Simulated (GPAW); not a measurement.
**Quasiparticle gap of GeS2 (P4_2/nmc) in GPAW**

How does a plane-wave GW calculation on GeS2 (P4_2/nmc) run from the first input to the gap?

Program: GPAW 26.7.0. Level of theory: LDA and many-body steps on it, plane waves. Results are calculated unless marked as measured.

## 1. The structure

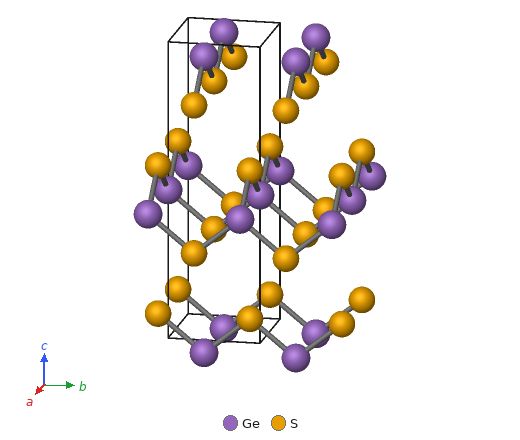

The cell as given, slightly off an axis (germanium purple, sulfur orange). 2×2×1 cells are drawn. Some periodic images of atoms are drawn too.

The cell and positions are those that the Materials Project relaxed with its own functionals (PBE, PBE+U or r2SCAN), kept fixed.

## 2. Ground state

This step: GPAW 26.7.0; DFT, LDA, plane waves, PAW.

The ground-state density comes first.

Contents of run.py:

```python
import json
import numpy as np
from gpaw.mpi import world
from ase import Atoms
from gpaw import GPAW, PW, FermiDirac

atoms = Atoms(['Ge', 'Ge', 'S', 'S', 'S', 'S'],
    cell=[[3.4873495500, 0.0000000000, 0.0000000000],
      [0.0000000000, 3.4873495500, 0.0000000000],
      [0.0000000000, 0.0000000000, 11.3804262100]],
    scaled_positions=[[0.0000000000, 0.0000000000, 0.5000000000],
      [0.5000000000, 0.5000000000, 0.0000000000],
      [0.0000000000, 0.5000000000, 0.8765436600],
      [0.0000000000, 0.5000000000, 0.3765436600],
      [0.5000000000, 0.0000000000, 0.6234563400],
      [0.5000000000, 0.0000000000, 0.1234563400]],
    pbc=(True, True, True))
calc = GPAW(mode=PW(450),
    xc='LDA',
    kpts={'size': (8, 8, 2), 'gamma': True},
    occupations=FermiDirac(0.001),
    nbands=-9,
    convergence={'density': 1e-6, 'bands': -3},
    maxiter=100,
    txt='gs.txt')
atoms.calc = calc
res = {'energy': atoms.get_potential_energy()}
kpts = calc.get_ibz_k_points()
res['kpts'] = kpts
res['eigenvalues'] = [calc.get_eigenvalues(kpt=k) for k in range(len(kpts))]
res['n_electrons'] = calc.get_number_of_electrons()
calc.write('gs.gpw')

if world.rank == 0:
    with open('result.json', 'w') as f:
        json.dump(res, f, default=lambda x: x.tolist())
```

On the command line:

```sh
> mpirun -n 4 gpaw python run.py
```

Numbers of over 12 decimals in the logs are rounded to 6 here.

The program printed:

```text
__  _  _
 | _ |_)|_||  |
 |__||  | ||/\| - 26.7.0

Input parameters:
  mode=PW(ecut=450.000000),
  convergence={'density': 1e-06, 'bands': -3},
  kpts=MonkhorstPack(size=(8, 8, 2), gamma=True),
  maxiter=100,
  nbands=-9,
  occupations=Occupations(name='fermi-dirac', width=0.001, fixmagmom=False),
  xc=XC(name='LDA')
  [... matrices ...]
Diagonalizing LCAO Hamiltonian
Converting LCAO to pw mode
   .--------.
  /|        |
 * |        |
 |S|        |
 | |        |
 | |        |
 | |        |
 | |  S     |
 | |        |
 Ge|        |
 |S|        |
 | |        |
 | |        |
 | |        |
 | .--S-----.
 |/    Ge  /
 *--------*

Atoms  # Å, Bohr magnetons
|   | symbol |        x |        y |        z |    initial magnetic moments |
| 0 |     Ge | 0.000000 | 0.000000 | 5.690213 | ( 0.0000,  0.0000,  0.0000) |
| 1 |     Ge | 1.743675 | 1.743675 | 0.000000 | ( 0.0000,  0.0000,  0.0000) |
| 2 |      S | 0.000000 | 1.743675 | 9.975440 | ( 0.0000,  0.0000,  0.0000) |
| 3 |      S | 0.000000 | 1.743675 | 4.285227 | ( 0.0000,  0.0000,  0.0000) |
| 4 |      S | 1.743675 | 0.000000 | 7.095199 | ( 0.0000,  0.0000,  0.0000) |
| 5 |      S | 1.743675 | 0.000000 | 1.404986 | ( 0.0000,  0.0000,  0.0000) |

Unit cell  # Å
| periodic |        x |        y |         z |   lengths |    angles |
|      yes | 3.487350 | 0.000000 |  0.000000 |  3.487350 | 90.000000 |
|      yes | 0.000000 | 3.487350 |  0.000000 |  3.487350 | 90.000000 |
|      yes | 0.000000 | 0.000000 | 11.380426 | 11.380426 | 90.000000 |

Number of symmetries: 8
Symmetry operations  # r_c * U_cc + t_c -> r_c
|   | kind |            matrix            |
| 0 |  E   |  1, 0, 0,  0, 1, 0,  0, 0, 1 |
| 1 |  σ   |  1, 0, 0,  0,-1, 0,  0, 0, 1 |
| 2 |  C2  |  0, 1, 0,  1, 0, 0,  0, 0,-1 |
| 3 |  S4  |  0, 1, 0, -1, 0, 0,  0, 0,-1 |
| 4 |  S4  |  0,-1, 0,  1, 0, 0,  0, 0,-1 |
| 5 |  C2  |  0,-1, 0, -1, 0, 0,  0, 0,-1 |
| 6 |  σ   | -1, 0, 0,  0, 1, 0,  0, 0, 1 |
| 7 |  C2  | -1, 0, 0,  0,-1, 0,  0, 0, 1 |

BZ-sampling:
  Number of BZ points: 128
  Number of IBZ points: 30

  Monkhorst-Pack size: [8, 8, 2]
  Monkhorst-Pack shift: [0.0625, 0.0625, 0.25]

K-points  # in reciprocal-cell coordinates
|     |                                coordinates |     weight |
|   0 | (  0.00000000,   0.00000000,   0.00000000) | 0.00781250 |
|   1 | (  0.00000000,   0.00000000,   0.50000000) | 0.00781250 |
|   2 | (  0.12500000,   0.00000000,   0.00000000) | 0.03125000 |
|   3 | (  0.12500000,   0.00000000,   0.50000000) | 0.03125000 |
|   4 | (  0.12500000,   0.12500000,   0.00000000) | 0.03125000 |
|   5 | (  0.12500000,   0.12500000,   0.50000000) | 0.03125000 |
|   6 | (  0.25000000,   0.00000000,   0.00000000) | 0.03125000 |
|   7 | (  0.25000000,   0.00000000,   0.50000000) | 0.03125000 |
|   8 | (  0.25000000,   0.12500000,   0.00000000) | 0.06250000 |
|   9 | (  0.25000000,   0.12500000,   0.50000000) | 0.06250000 |
| ... |                                            |            |
|  29 | (  0.50000000,   0.50000000,   0.50000000) | 0.00781250 |

Plane wave coefficients: 3036
Cutoff: 450.000000 eV

Spin-components: 1 (collinear spins)
Bands:           25
Projectors:      30
Spin-degeneracy: 2
Datatype:        complex128

  Storage: CPU
  Wave functions: 35_988_000 bytes (8_997_000 per core)
  Projectors: 35_988_000 bytes (8_997_000 per core)
  [... matrices ...]
Parallelization:
  kpt:    4
  domain: 1
  band:   1

Density:
  Valence electrons: 32.0
  Components: 1
  Grid points: [18 18 56]
  Charge: 0.0  # |e|

Potential:
  Grid points: [18 18 56]

species:
  Ge:
    name:    Germanium
    Z:       32.0
    valence: 4
    core:    28
    charge:  0.0  # [|e|]
    compensation charges:
      type: gauss
      rc: 0.32  # [Å]
      lmax: 2
    cutoffs:
      filter: 1.77  # [Å]
      core: 3.42  # [Å]
    projectors
    | kind |    occ | energy [eV] | rcut [Å] |
    |   4s |  2.000 |     -11.940 |    1.005 |
    |   4p |  2.000 |      -4.047 |    1.005 |
    |    s |        |      15.272 |    1.005 |
    |    p |        |      23.164 |    1.005 |
    |    d |        |       0.000 |    1.005 |

    Using partial waves for Ge as LCAO basis

  S:
    name:    Sulfur
    Z:       16.0
    valence: 6
    core:    10
    charge:  0.0  # [|e|]
    compensation charges:
      type: gauss
      rc: 0.24  # [Å]
      lmax: 2
    cutoffs:
      filter: 1.77  # [Å]
      core: 1.66  # [Å]
    projectors
    | kind |    occ | energy [eV] | rcut [Å] |
    |   3s |  2.000 |     -17.278 |    0.974 |
    |   3p |  4.000 |      -7.106 |    0.979 |
    |    s |        |       9.933 |    0.974 |
    |    p |        |      20.105 |    0.979 |
    |    d |        |       0.000 |    0.900 |

    Using partial waves for S as LCAO basis

Reference energy: -157333.971202  # eV

eigensolver:
  PPCG
  Converge bands: -3
  niter=2

density mixing:
  MSR1-Mixer
  Pratt-step length: 0.05
  Maximum mixing coefficient: 0.75
  Old densities: 10
  SVD Regularization: 0.005
  Good broyden scale: 1.0
  Trust region scale: 1.0
  Backstep threshold: 4.0
  History deletion threshold: 6.0
  Fourier metric: weight=20.0, sigma=0.015

occupation numbers:
  Fermi-Dirac:
    width: 0.0010  # eV

poisson solver:
  ecut: 3600.000000  # eV

xc functional:
  name: None

Initialization done in: 0.757 s

convergence criteria:
- Maximum integral of absolute [dens]ity change: 1e-06 electrons / valence electron
- Maximum [total energy] change in last 3 cyles: 0.0005 eV / valence electron
- Maximum integral of absolute [eigenst]ate change: 4e-08 eV^2 / valence electron
maximum number of iterations: 100

SCF iterations
|iter     |     time |      energy | eigst |  dens |
|iter:   1|  |  -31.540940 | +0.57 |       |
|iter:   2|  |  -31.397023 | -1.02 | -0.94 |
|iter:   3|  |  -30.740655 | -1.36 | -0.98 |
|iter:   4|  |  -30.654157 | -1.80 | -1.45 |
|iter:   5|  |  -30.646685 | -3.04 | -1.89 |
|iter:   6|  |  -30.645164c| -3.86 | -2.19 |
|iter:   7|  |  -30.645164c| -5.06 | -3.03 |
|iter:   8|  |  -30.645163c| -5.93 | -3.77 |
|iter:   9|  |  -30.645164c| -6.18 | -4.35 |
|iter:  10|  |  -30.645164c| -6.56 | -4.83 |
|iter:  11|  |  -30.645164c| -7.10 | -5.30 |
|iter:  12|  |  -30.645164c| -8.37c| -5.80 |
|iter:  13|  |  -30.645164c| -8.67c| -6.44c|

Converged in 13 steps
SCF loop duration: 9.122 s (0.702 s/step)
Energy contributions relative to reference atoms: (reference = -157333.971202)
  [... matrices ...]
Energy contributions:
  Kinetic:          44.755470
  Coulomb:         -42.460477
  Zero:              0.199006
  External:          0.000000
  Xc:              -33.139163
  Entropy:          -0.000000
  Spinorbit:         0.000000
  ----------------------------
  Free energy:     -30.645164
  Extrapolated:    -30.645164

dipole moment: (-33.745800, -33.745800, -37.157792)  # |e|*Ang

Fermi level: 4.106
Eigenvalues  # (at kpt = [0.000, 0.000, 0.000])
| band index |      eig [eV] | occ [0-2] |
|          0 |       -11.155 |     2.000 |
|        ... |               |           |
|          8 |         0.592 |     2.000 |
|          9 |         0.592 |     2.000 |
|         10 |         0.799 |     2.000 |
|         11 |         2.512 |     2.000 |
|         12 |         3.154 |     2.000 |
|         13 |         3.154 |     2.000 |
|         14 |         3.476 |     2.000 |
|         15 |         3.476 |     2.000 |
|         16 |         4.638 |     0.000 |
[...]
|         20 |         9.215 |     0.000 |
|         21 |         9.215 |     0.000 |
|         22 |         9.299 |     0.000 |
|         23 |         9.879 |     0.000 |
|         24 |         9.880 |     0.000 |

Gap: 0.907 eV
Transition (v -> c):
  (s=0, k=20, n=15, [0.50, 0.00, 0.00]) -> (s=0, k=0, n=16, [0.00, 0.00, 0.00])
Direct/indirect transitions are different
Direct gap: 1.163 eV
Transition at: (s=0, k=0, n=15, [0.00, 0.00, 0.00])
# Writing to gs.gpw (mode='')
  [... matrices ...]
```

It took 11 s on 4 MPI ranks of Arm Neoverse V2, shared host; peak memory 0.74 GiB; 45 s of CPU time.

This step gave:

```yaml
total_energy: -30.65 eV
gap: 0.9066 eV
k_of_the_valence_top: 0.5, 0, 0
k_of_the_conduction_bottom: 0, 0, 0
least_direct_gap: 1.163 eV
```

The gap is indirect, with the least direct gap 0.26 eV higher.

## 3. Empty states on the mesh, 4×4×1 mesh, 475 bands

The sums over transitions need many empty states on a uniform mesh; this step solves for them.

Contents of run.py:

```python
import json
import numpy as np
from gpaw.mpi import world
from gpaw import GPAW

calc = GPAW('gs.gpw').fixed_density(kpts={'size': (4, 4, 1), 'gamma': True},
    parallel={'domain': 1, 'band': 1},
    txt='nscf.txt')
calc.diagonalize_full_hamiltonian(nbands=475)
calc.write('full.gpw', mode='all')
res = {}
kpts = calc.get_ibz_k_points()
res['kpts'] = kpts
res['eigenvalues'] = [calc.get_eigenvalues(kpt=k) for k in range(len(kpts))]
res['n_electrons'] = calc.get_number_of_electrons()

if world.rank == 0:
    with open('result.json', 'w') as f:
        json.dump(res, f, default=lambda x: x.tolist())
```

On the command line:

```sh
> mpirun -n 4 gpaw python run.py
```

The program printed:

```text
Diagonalizing LCAO Hamiltonian
Converting LCAO to pw mode
convergence criteria:
- Maximum integral of absolute [eigenst]ate change: 4e-08 eV^2 / valence electron
maximum number of iterations: 100

SCF iterations
|iter     |     time |      energy | eigst |  dens |
|iter:   1|  |             | +0.55 |       |
|iter:   2|  |             | -1.10 |       |
|iter:   3|  |             | -2.40 |       |
[...]
|iter:   8|  |             | -6.15 |       |
|iter:   9|  |             | -6.83 |       |
|iter:  10|  |             | -7.42c|       |
SCF steps: 10
  __  _  _
 | _ |_)|_||  |
 |__||  | ||/\| - 26.7.0

Input parameters:
  mode=PW(ecut=450.000000),
  convergence={'density': 1e-06, 'bands': -3},
  gpts=array([18, 18, 56]),
  kpts=MonkhorstPack(size=(4, 4, 1), gamma=True),
  maxiter=100,
  nbands=25,
  occupations=Occupations(name='fermi-dirac', width=0.001, fixmagmom=False),
  parallel={'domain': 1, 'band': 1},
  xc=XC(name='LDA')
Matrix size: 2999x2999
# Writing to full.gpw (mode='all')
  [... matrices ...]

timing:  # [seconds]
  Total: 42.298  # ━━━━━━━━━━━━━━━━━━━━━━━━━━━━━━━━━━━━━━━━━━━━━━━━━━━━━━━━━━
```

Wall time 46 s (4 MPI ranks); peak memory 3 GiB; 3.1 min of CPU time.

This step gave:

| Property | Result |
| --- | --- |
| gap | 0.9066 eV |
| k of the valence top | 0.5, 0, 0 |
| k of the conduction bottom | 0, 0, 0 |
| least direct gap | 1.163 eV |
| k points computed | 6 |
| lowest point of the top converged band, above the valence top | 119.0080 eV |

On this mesh the gap is 0.907 eV.

## 4. Screening and self-energy, 4×4×1 mesh, 216 bands, screening to 78 eV

Now the one-shot GW correction: screening in the RPA, then the self-energy of the levels asked for.

This step: G0W0 on LDA, plane waves, PAW.

Contents of run.py:

```python
import json
import numpy as np
from gpaw.mpi import world
from gpaw.response.g0w0 import G0W0

gw = G0W0('full.gpw',
    filename='gw',
    kpts=[0, 3],
    bands=(14, 18),
    ecut=78,
    nbands=216,
    integrate_gamma='WS',
    ppa=True)
gw.calculate()
res = {mode: {k: v for k, v in r.items() if k != 'sigma_eskwn'}
       for mode, r in gw.all_results.items()}

if world.rank == 0:
    with open('result.json', 'w') as f:
        json.dump(res, f, default=lambda x: x.tolist())
```

On the command line:

```sh
> mpirun -n 4 gpaw python run.py
```

The program printed:

```text
Using integrator: PointIntegrator
FrequencyGridDescriptor(from 0.000+0.000j to 0.000+27.211j eV, 2 points)
Nonperiodic BCs:  [False False False]
Using integrator: PointIntegrator
FrequencyGridDescriptor(from 0.000+0.000j to 0.000+27.211j eV, 2 points)
Nonperiodic BCs:  [False False False]
  ___  _ _ _
 |   || | | |
 | | || | | |
 |__ ||_____|
 |___|

BZ k-points: Symmetries present (total): 8

  [... matrices ...]
16 k-points: 4 x 4 x 1 Monkhorst-Pack grid + [1/8,1/8,0.000000]
6 k-points in the irreducible part of the Brillouin zone
       k-points in crystal coordinates                weights
   0:     0.00000000    0.00000000    0.00000000          1/16
   1:     0.25000000    0.00000000    0.00000000          4/16
   2:     0.25000000    0.25000000    0.00000000          4/16
   3:     0.50000000    0.00000000    0.00000000          2/16
   4:     0.50000000    0.25000000    0.00000000          4/16
   5:     0.50000000    0.50000000    0.00000000          1/16

Distributing spins, k-points and bands (1 x 2 x 4) over 4 processes
Number of blocks: 1

Quasi particle states:
k-points (IBZ indices): [0, 3]
Band range: (14, 18)
  [... matrices ...]
Computational parameters:
Plane wave cut-off: 78 eV
Number of bands: 216
Coulomb cutoff: None
Broadening: 0.1 eV

fxc modes: GW
Kernel: RPA
Using Godby-Needs plasmon-pole approximation:
  Fitting energy: i*E0, E0 = 1.000 Hartree
Summing all q:

Calculating screened Coulomb potential
No Coulomb truncation
FrequencyGridDescriptor(from 0.000+0.000j to 0.000+27.211j eV, 2 points)
Removing empty qpoint cache files...

Calculating chi0 body with:
    Ground state adapter containing:
    Number of spins: 1
    Number of kpoints: 16
    Number of irreducible kpoints: 6
    Number of completely occupied states: 16
    Number of partially occupied states: 16
    Occupied states memory: 4.4296875 M / cpu

    Linear response parametrization:
    q_c: [0.0, 0.0, 0.0]
    Number of frequency points: 2
    Planewave cutoff: 78.0
    Number of bands: 216
    Number of planewaves: 221
    Broadening (eta): 1e-06
    comm.size: 4
    kncomm.size: 4
    blockcomm.size: 1

    Memory estimate of potentially large arrays:
        chi0_wGG: 1.490509 M / cpu
Integrating chi0 body.

Symmetries of q_c:
    Direct symmetries (Uq -> q): 8
    Indirect symmetries (TUq -> q): 8
In total 16 allowed symmetries.

  [... matrices ...]
6 groups of equivalent kpoints. 62.5% reduction.

Integral kind: response function
Integrating chi0 head and wings.

Symmetries of q_c:
    Direct symmetries (Uq -> q): 8
    Indirect symmetries (TUq -> q): 8
In total 16 allowed symmetries.

  [... matrices ...]
6 groups of equivalent kpoints. 62.5% reduction.

Integral kind: response function wings

Calculating chi0 body with:
    Ground state adapter containing:
    Number of spins: 1
    Number of kpoints: 16
    Number of irreducible kpoints: 6
    Number of completely occupied states: 16
    Number of partially occupied states: 16
    Occupied states memory: 4.4296875 M / cpu

    Linear response parametrization:
[... the further q-points ...]

Results:
f:      Occupation numbers
eps:     KS-eigenvalues [eV]
vxc:     KS vxc [eV]
exx:     Exact exchange [eV]
sigma:   Self-energies [eV]
dsigma:  Self-energy derivatives
Z:       Renormalization factors
qp:      QP-energies [eV]

k-point 0 (0): (0.000, 0.000, 0.000)                GW
band       f     eps     vxc     exx   sigma  dsigma       Z      qp
                                                                   GW
  14   1.000   3.476 -15.788 -18.566   2.231  -0.294   0.773   3.053
  15   1.000   3.476 -15.788 -18.566   2.231  -0.294   0.773   3.053
  16   0.000   4.638 -15.261 -10.570  -3.269  -0.254   0.797   5.772
  17   0.000   5.407 -12.498  -7.745  -3.658  -0.236   0.809   6.293

k-point 1 (3): (0.500, 0.000, 0.000)                GW
band       f     eps     vxc     exx   sigma  dsigma       Z      qp
                                                                   GW
  14   1.000   3.732 -15.769 -18.763   2.404  -0.296   0.772   3.276
  15   1.000   3.732 -15.769 -18.763   2.404  -0.296   0.772   3.276
  16   0.000   5.219 -15.231 -10.447  -3.361  -0.257   0.796   6.351
  17   0.000   5.219 -15.231 -10.447  -3.361  -0.257   0.796   6.351
```

Run time: 30 s. Hardware: 4 MPI ranks; peak memory 1.4 GiB.

Numbers from this step:

* G0W0 gap on the points computed: 2.496 eV
* least direct G0W0 gap on the computed points: 2.719 eV
* Z at the valence top: 0.7716
* Z at the conduction bottom: 0.7974
* starting gap on the mesh: 0.9066 eV
* k of the valence top: 0.5, 0, 0
* k of the conduction bottom: 0, 0, 0

The gap on the mesh goes from 0.91 eV to 2.50 eV, a correction of +1.59 eV.

Limits: finite bands, cutoff and mesh; no spin-orbit coupling; coarse k mesh. v1 is the top filled band, c1 the lowest empty one. Levels before and after the correction, in eV, zero at the valence-band top of each column:

|  | conduction bottom | valence top |
| --- | --- | --- |
| Kohn-Sham | 0.91 | 0.00 |
| G0W0 | 2.50 | 0.00 |

|  | level | energy (eV) |
| --- | --- | --- |
| Kohn-Sham | Γ v2-v1 | -0.256 |
| Kohn-Sham | Γ c1 | 0.907 |
| Kohn-Sham | Γ c2 | 1.675 |
| Kohn-Sham | (0.5 0 0) v2-v1 | 0.000 |
| Kohn-Sham | (0.5 0 0) c1-c2 | 1.487 |
| G0W0 | Γ v2-v1 | -0.223 |
| G0W0 | Γ c1 | 2.496 |
| G0W0 | Γ c2 | 3.017 |
| G0W0 | (0.5 0 0) v2-v1 | 0.000 |
| G0W0 | (0.5 0 0) c1-c2 | 3.075 |

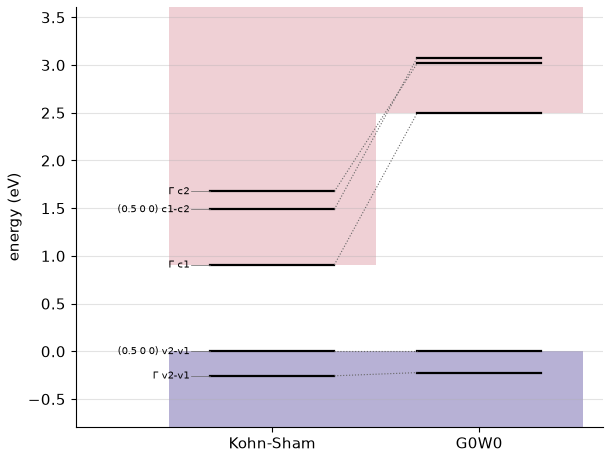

Levels before and after the correction. Shaded: valence and conduction bands.

## 5. Where the time went

Times are wall times on 4 MPI ranks of Arm Neoverse V2, shared host, good to a factor of about two.

| step | time | share | memory (GiB) |
| --- | --- | --- | --- |
| ground state | 11 s | 13 % | 0.74 |
| empty states on the mesh | 46 s | 53 % | 3.0 |
| screening and self-energy | 30 s | 35 % | 1.4 |

## 6. Summary of results

```yaml
lda_gap: 0.91 eV, indirect
g0w0_gap_on_the_mesh: 2.50 eV
gw_settings: 4×4×1 mesh, 216 bands, screening to 78 eV, Godby-Needs plasmon pole
known_limits: not at the basis limit; no spin-orbit coupling; coarse k mesh
```

What this shows: G0W0 moves the gap on the mesh from 0.91 eV to 2.50 eV (+1.59 eV), with Z of 0.77 and 0.80 at the edges. Only 2 of the mesh's irreducible points were corrected, so a valley elsewhere could overtake. The dearest step here is «empty states on the mesh». Bands and cutoff are finite, so the gap is not at the basis limit. The miss can reach some tenths of an eV and take either sign; the mesh is an error of its own. These stock PAW sets were not made for GW; the filled d or f shell of Ge lies in the frozen core, which bears on start and correction. In the G0W0 run levels were corrected at 2 k points alone, so a gap called «on the mesh» is the least over those, and an edge elsewhere would be missed. The 4×4×1 mesh is coarse for this cell, which bears on the long-range parts of exchange and screening. The many-body steps are scalar-relativistic: spin-orbit coupling is not in them.

[Paths, hosts, dates, memory and timing lines, banners, echoed tables and standing remarks are left out of the program output.]

[Logs are printed without paths, hosts, clocks, repeated set-up lines and the standing remarks that a program may print on its own settings, such as how far it seeks lower states.]

[Runs of the session that timed out or met a known fault of the program may be left out.]

[Hosts, paths, dates, database ids (printed as entryN), source tags and the programs' standing remarks are cut or masked in the printed files.]
